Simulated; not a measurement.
# ScCu2Si2: a trial structure relaxed

Where does ScCu2Si2 go from the start given, structure listed in a database for this formula (I4/mmm, No. 139)?

Computed with an electronic-structure code (DFT PBE, scalar-relativistic, plane waves, PAW, unless a step's input says otherwise).

1 further run of the same task is left out (it didn't finish).

### 1 Starting point

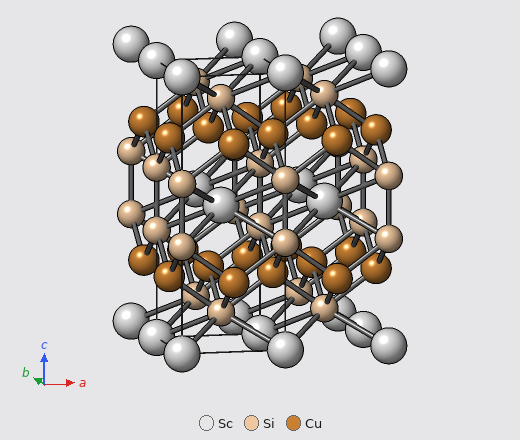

Start, viewed slightly off an axis; scandium white, silicon light orange, copper orange. 2×2×1 cells are drawn. Atoms on the faces are drawn again on the opposite ones. The cell drawn here is the conventional one.

As a file:

```
Sc Si Cu
1.0
    -1.90151    1.90151    5.01029
     1.90151   -1.90151    5.01029
     1.90151    1.90151   -5.01029
Sc Si Cu
1 2 2
Direct
  0.00000 0.00000 0.00000
  0.61353 0.61353 0.00000
  0.38647 0.38647 0.00000
  0.25000 0.75000 0.50000
  0.75000 0.25000 0.50000
```

### 2 Quick check of gap, pressure and forces

File input.yaml:

```yaml
crystal:
  lattice:
    - [-1.9015105017, 1.9015105017, 5.0102936777]
    - [1.9015105017, -1.9015105017, 5.0102936777]
    - [1.9015105017, 1.9015105017, -5.0102936777]
  atoms:
    - { symbol: Sc, position: [0.0, 0.0, 0.0] }
    - { symbol: Si, position: [0.61353431, 0.61353431, 0.0] }
    - { symbol: Si, position: [0.38646569, 0.38646569, 0.0] }
    - { symbol: Cu, position: [0.25, 0.75, 0.5] }
    - { symbol: Cu, position: [0.75, 0.25, 0.5] }
basis:
  ecutwfc: 420
kpoints:
  mp_grid: { grid: [6, 6, 6] }
hamiltonian:
  xc: pbe
scf:
  occupations: { method: gaussian, width: 0.1 }
  lower_state_search: "off"
output:
  forces: true
  stress: true
  eigenvalues: true
```

Command:

```sh
> dft run input.yaml --threads 1 --pin off --max-ram 2560MiB --backend cpu --events-out ev --progress --plain --runs-dir out
```

Log:

```text
[... 36 lines left out ...]
SCF 1 converged in 7 iterations: F = -16660.268725 eV  dr2 = 1.85e-8
SCF converged after 7 iterations
Free energy (F): -16660.268725 eV
Harris-Foulkes:  -16660.268725 eV  (|F-HF|=5.07e-9)
Internal energy: -16660.258911 eV  (E = F + TS)
E sigma→0 (E₀):  -16660.263818 eV
Entropy (-TS):   -0.009814 eV (-1.963 meV/atom)
Fermi energy:    13.082995 eV
--- Per-component energies (eV) ---
  E_band       = -970.401889
  E_kinetic    = 947.154102
  E_local      = -11834.696128  (includes V_loc(G=0)·N_el)
  E_nonlocal   = 904.933367
  E_hartree    = 5242.246853
  E_xc         = -399.079144
  E_vxc        = -460.940364  (∫ρ·V_xc dr)
  E_paw        = -5299.485396  (= ΣΔE_a)
  E_vpaw       = -1011.335263  (= ΣTr[D̂ρ^β])
  E_aug_tail   = 0.000713  (compensation charges beyond the density's cutoff)
  E_ewald      = -6221.333278
  E_smearing   = -0.009814  (= −TS)
  E_closure    = -0.000000  (closes the sum)
  Σ components = -16660.268725   (vs F -16660.268725, Δ=0.00e0)
--- Forces (eV/Å), atoms counted from 1 ---
  atom   1  Sc     0.00000000     0.00000000     0.00000000
  atom   2  Si     0.00000000     0.00000000    -0.03809716
  atom   3  Si    -0.00000000    -0.00000000     0.03809716
  atom   4  Cu     0.00000000     0.00000000     0.00000000
  atom   5  Cu     0.00000000    -0.00000000     0.00000000
  max |Σ_I F_I| component: 2.08e-17 eV/Å
--- Stress (GPa, compression-positive) ---
        2.563296       0.000000      -0.000000
        0.000000       2.563296       0.000000
        0.000000      -0.000000       2.511429
  P = ⅓ Tr σ = 2.5460 GPa (25.460 kbar)
--- Band table (eV; the first three rows and the last of 30) ---
  k-point 0: bands = ["-100.5130", "-100.5087", "-57.8902", "-57.8849", "-57.8772", "-57.8772", "-57.8490", "-57.8490", "-36.5971", "-15.2579", "-15.2045", "-15.2045", "1.3780", "5.7511", "6.4419", "8.3389", "8.3389", "8.4577", "8.7649", "9.4604", "9.4604", "9.5404", "9.6646", "9.9440", "10.4111", "11.6050", "11.6050", "12.3309", "13.7659", "13.7659", "14.7443", "15.7855", "16.3771", "16.4703", "16.4703"]
  k-point 1: bands = ["-100.5125", "-100.5093", "-57.8895", "-57.8856", "-57.8779", "-57.8696", "-57.8568", "-57.8484", "-36.5956", "-15.2550", "-15.2180", "-15.2161", "1.8705", "5.7587", "6.8285", "8.0022", "8.4641", "8.6266", "8.7585", "9.0619", "9.4961", "9.6130", "9.7541", "9.7651", "9.7921", "11.2211", "11.3170", "11.3861", "12.1321", "14.9979", "15.3472", "15.4972", "15.6978", "16.2085", "18.8264"]
  k-point 2: bands = ["-100.5115", "-100.5104", "-57.8882", "-57.8869", "-57.8794", "-57.8723", "-57.8542", "-57.8472", "-36.5926", "-15.2494", "-15.2415", "-15.2394", "3.0093", "5.8481", "6.9435", "7.7697", "8.1857", "8.7682", "8.8749", "8.9464", "9.2104", "9.2187", "9.5583", "9.6651", "10.0034", "10.4476", "10.5856", "11.1609", "11.5557", "15.2405", "15.5100", "15.5366", "15.8126", "16.0009", "16.1713"]
  k-point 29: bands = ["-100.5130", "-100.5088", "-57.8902", "-57.8849", "-57.8772", "-57.8772", "-57.8490", "-57.8490", "-36.5970", "-15.2601", "-15.2045", "-15.2045", "2.6695", "2.8225", "7.5031", "8.3838", "8.3838", "8.4697", "8.7008", "9.2782", "9.3794", "9.3794", "9.9465", "10.4111", "11.3811", "11.3811", "11.8081", "12.6707", "14.4516", "14.4516", "14.7004", "15.5579", "16.0894", "16.5054", "17.5880"]
```

Wall time 4.7 s (1 thread of Arm Neoverse V1, shared host); peak memory 0.38 GiB.

The probe gives pressure 2.5 GPa, largest force 0.04 eV/Å, gap on this mesh none (metal). The gap decides the next run's mesh: 14×14×14 points.

[end of part 1 of 2]
